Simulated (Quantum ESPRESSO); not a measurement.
# How the atoms sit in K₂TaCl₆

K₂TaCl₆ (space group Fm3̄m, No. 225); a = 9.721 Å. This is the relaxed structure, by PBE with D2 dispersion in Quantum ESPRESSO.

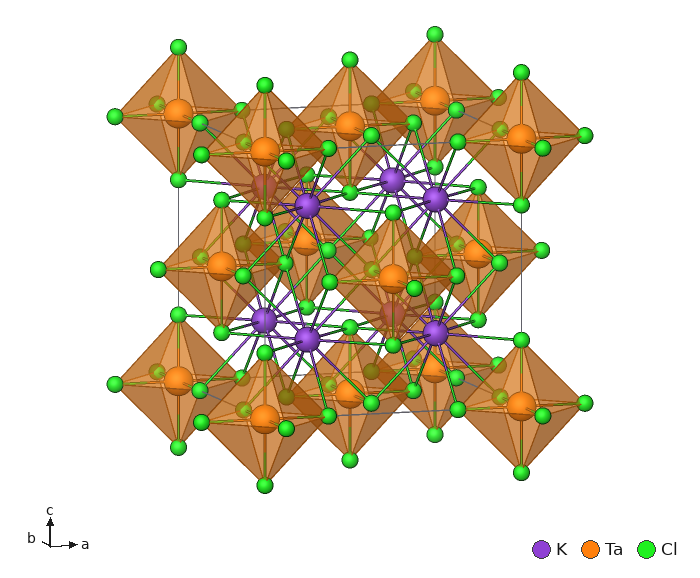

The Ta atoms sit inside the shaded polyhedra. Thin lines mark the conventional cell. Atoms beyond the cell are drawn where they complete the neighbours of those inside.

Around each K lie twelve Cl, at the corners of a regular cuboctahedron, 3.44 Å away. Each Ta has six Cl neighbours, 2.40 Å away, at the corners of a regular octahedron. The KCl₁₂ cuboctahedra share faces and corners with one another. No two TaCl₆ octahedra have an atom in common. Each Cl is bound to four K and one Ta. The bonds link all atoms into one three-dimensional net.

With 4 formula units in a cell of 918.6 Å³ the density is 3.41 g/cm³.

Measured cost: 4.8 min on 8 MPI ranks of Arm Neoverse V1, shared host (Quantum ESPRESSO's pw.x, cell relaxation, PBE+D2, K2TaCl6, 9 atoms, k-mesh 4×4×4, cutoff 612.3 eV).

[This study's Quantum ESPRESSO runs used version 7.5.]
